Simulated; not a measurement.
# A series of single points on NbN

System: NbN (Fm-3m, 2 atoms in the cell).
Method: DFT PBE, scalar-relativistic, plane waves, PAW, no spin polarisation.

The 6 runs differ only in the geometry, by an even scaling of the cell at fixed fractional positions. The structure derives from an entry of the Crystallography Open Database.

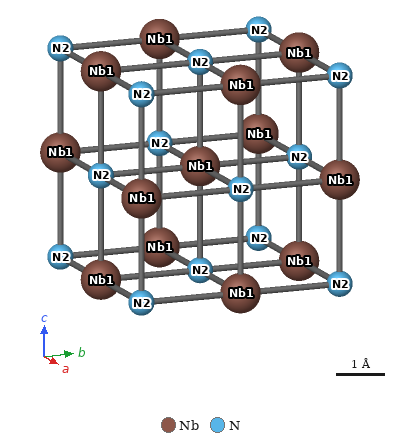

Figure 1. The structure of run 4 (ball-and-stick view of the cell 4 times as large as that of the calculation, set on its symmetry axes, seen slightly off an axis; atoms are numbered from 1 in the order of the input).

**Input of run 4**
```yaml
crystal:
  lattice:
    - [0.0, 2.2398389553, 2.2398389553]
    - [2.2398389553, 0.0, 2.2398389553]
    - [2.2398389553, 2.2398389553, 0.0]
  atoms:
    - { symbol: Nb, position: [0.5, 0.5, 0.5] }
    - { symbol: "N", position: [0.0, 0.0, 0.0] }
basis:
  ecutwfc: 520.0
kpoints:
  mp_grid: { grid: [20, 20, 20] }
hamiltonian:
  xc: pbe
scf:
  occupations: { method: gaussian, width: 0.15 }
output:
  forces: true
  stress: true
  eigenvalues: true
```

Command:
```bash
dft run input.yaml --threads 1 --pin off --max-ram 2048MiB --backend cpu --events-out ev --progress --plain --runs-dir out
```

Lattice vectors (Å) and fractional positions of run 4:
```
   0.000000    2.239839    2.239839
   2.239839    0.000000    2.239839
   2.239839    2.239839    0.000000
Nb  0.500000  0.500000  0.500000
N   0.000000  0.000000  0.000000
```

Run 5 differs from it as follows:
```diff
-    - [0.0, 2.2398389553, 2.2398389553]
-    - [2.2398389553, 0.0, 2.2398389553]
-    - [2.2398389553, 2.2398389553, 0.0]
+    - [0.0, 2.2681818973, 2.2681818973]
+    - [2.2681818973, 0.0, 2.2681818973]
+    - [2.2681818973, 2.2681818973, 0.0]
```

**Results, with one run withheld**

| run | volume per atom (Å³) | free energy per atom, from the lowest run given (meV) | pressure (GPa) |
| --- | --- | --- | --- |
| 1 | 9.508 | 171.80 | 51.93 |
| 2 | 9.940 | 61.40 | 30.74 |
| 3 | 10.372 | 2.32 | 13.71 |
| 4 | 11.237 | 0.00 | −11.06 |
| 5 | 11.669 | ? | ? |
| 6 | 12.101 | 105.89 | −27.04 |

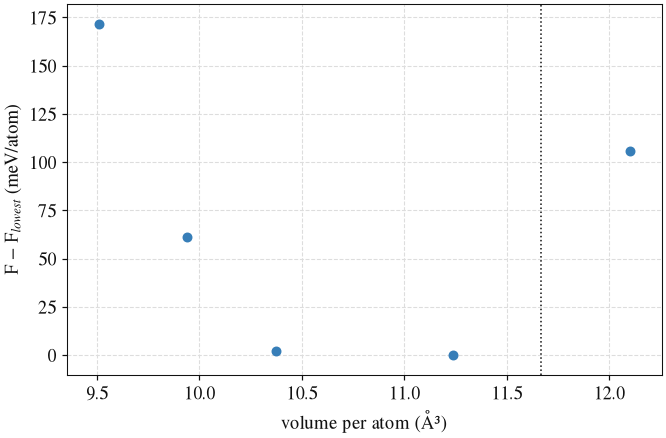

Figure 2. Free energy per atom of the runs given; the dotted line marks run 5.

Fit the runs given and predict run 5.

A cubic polynomial in V^(−2/3) (the Birch–Murnaghan form), fitted to the 5 runs given, misses them by at most 0.02 meV per atom. With x = V^(−2/3) − 0.20769 Å⁻², it reads F = −10.193 + 3430.9 x + 5.6052e+05 x² + 5.5524e+05 x³ (meV per atom). At run 5 it gives 42.17 meV per atom, and the run itself gives 42.21. The slope of the fit gives a pressure −dF/dV of −19.92 GPa there, and the run prints −19.93 GPa. The fit has its minimum at 10.804 Å³ per atom, where V d²F/dV² gives 307 GPa: the bulk modulus at this level, since symmetry fixes the shape and the positions.

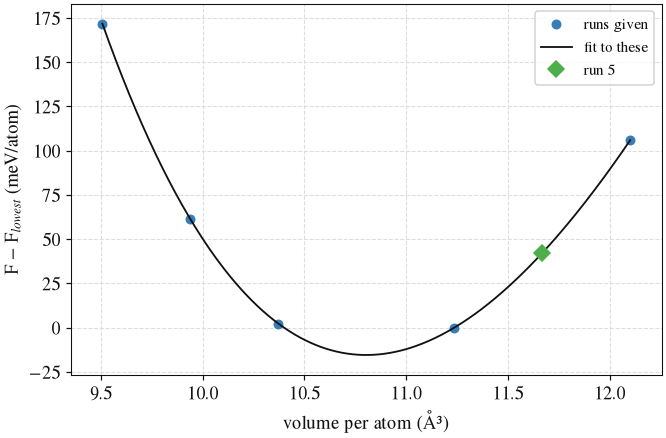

Figure 3. The fit and the withheld run.

**Output, shortened to warnings, some set-up lines, iterations and results (run 5)**
```
Basis set: ecut = 520 eV, 609 PW (Γ), exchange–correlation on 48×48×48 points (8 copies of the dense FFT grid, shifted against one another)
Symmetry: 48 space group operations
k-points: 256 of 8000
Initial density: superposition of atomic densities (neutral atoms: chi_scale 0, normalization atom), corrected by the library's trained network
[...]
SCF iter   1: F=—  HF=-4938.106214 eV  |F-HF|=—  |Δ(HF+E_count)|=         —  Δρ=2.62e-3  dr2=7.74e-4  ethr=1.77e-3  ⟨swp⟩=5.1  Hψ=39186  notcnv=0  defer=4
SCF iter   2: F=—  HF=-4938.106003 eV  |F-HF|=—  |Δ(HF+E_count)|=   2.10e-4  Δρ=1.56e-3  dr2=3.31e-4  ethr=4.30e-6  ⟨swp⟩=2.3  Hψ=7410  notcnv=0  defer=4
SCF iter   3: F=—  HF=-4938.106043 eV  |F-HF|=—  |Δ(HF+E_count)|=   4.02e-5  Δρ=2.46e-4  dr2=9.68e-6  ethr=1.84e-6  ⟨swp⟩=2.0  Hψ=4667  notcnv=0  defer=4
SCF iter   4: F=—  HF=-4938.106044 eV  |F-HF|=—  |Δ(HF+E_count)|=   8.67e-7  Δρ=5.69e-5  dr2=2.33e-7  ethr=5.38e-8  ⟨swp⟩=2.1  Hψ=5848  notcnv=0  defer=4
SCF iter   5: F=-4938.106044 eV  HF=-4938.106044 eV  |F-HF|=2.42e-8  |Δ(HF+E_count)|=   1.90e-7  Δρ=1.23e-5  dr2=2.87e-8  ethr=1.29e-9  ⟨swp⟩=2.1  Hψ=5995  notcnv=0  defer=4
SCF iter   6: F=-4938.106044 eV  HF=-4938.106044 eV  |F-HF|=7.20e-10  |Δ(HF+E_count)|=   8.02e-9  Δρ=2.56e-6  dr2=9.00e-10  ethr=1.59e-10  ⟨swp⟩=4.8  Hψ=17057  notcnv=0
SCF 1 converged in 6 iterations: F = -4938.106044 eV  dr2 = 9.00e-10
SCF converged after 6 iterations
Free energy (F): -4938.106044 eV
Harris-Foulkes:  -4938.106044 eV  (|F-HF|=7.20e-10)
Internal energy: -4938.093890 eV  (E = F + TS)
E sigma→0 (E₀):  -4938.099967 eV
Entropy (-TS):   -0.012155 eV (-6.077 meV/atom)
Fermi energy:    18.469601 eV
--- Per-component energies (eV) ---
  E_band       = -44.141290
  E_kinetic    = 521.550744
  E_local      = -788.512665  (includes V_loc(G=0)·N_el)
  E_nonlocal   = 163.578557
  E_hartree    = 236.507672
  E_xc         = -235.096469
  E_vxc        = -288.740157  (∫ρ·V_xc dr)
  E_paw        = -3199.581358  (= ΣΔE_a)
  E_vpaw       = -125.032444  (= ΣTr[D̂ρ^β])
  E_aug_tail   = 0.000013  (compensation charges beyond the density's cutoff)
  E_ewald      = -1636.540384
  E_smearing   = -0.012155  (= −TS)
  E_closure    = 0.000000  (closes the sum)
  Σ components = -4938.106044   (vs F -4938.106044, Δ=0.00e0)
--- Forces (eV/Å), atoms counted from 1 ---
  atom   1  Nb     0.00000000    -0.00000000    -0.00000000
  atom   2  N     -0.00000000     0.00000000     0.00000000
  max |Σ_I F_I| component: 3.26e-29 eV/Å
--- Stress (GPa, compression-positive) ---
      -19.927940       0.000000       0.000000
       -0.000000     -19.927940      -0.000000
       -0.000000       0.000000     -19.927940
  P = ⅓ Tr σ = -19.9279 GPa (-199.279 kbar)
```

Cost: 6 timed runs behind this (PBE single point; inputs of 2 atoms) took 2.1 to 2.6 s of wall time each (median 2.4 s), on one thread of AMD EPYC 9R45 (Zen 5). The hosts were shared, so the times are rough. The program was a development build.
